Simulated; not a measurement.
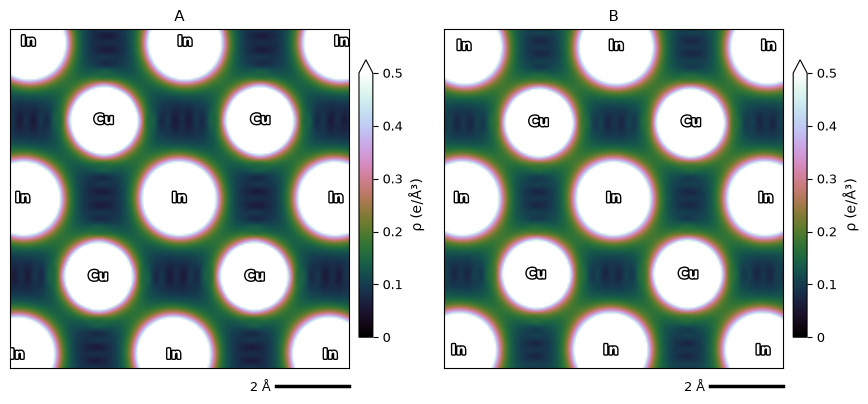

In3Cu. The valence charge density (pseudo) of two cells that differ in size and shape, on the (010) plane of each (indices in the axes of the calculation cell), at one length scale and on one colour scale: A has 20.3 Å³ an atom and B 18.7.

Level of theory: DFT LDA, scalar-relativistic, plane waves, PAW.

In a PAW calculation such maps are meaningful between the atoms, not at the nuclei.

> What does the compression do to the bonding and the properties?

From the larger cell to the smaller, In–Cu goes from 3.01 to 2.95 Å, and the density at its midpoint from 0.17 to 0.19 e/Å³; the pressure goes from 0.0 to 6 GPa.

Run times: of two timed runs behind this (LDA single point), the shorter needed 25 s of wall time and the longer 31 s, on 2 threads of Arm Neoverse N1. Shared hosts; development build.
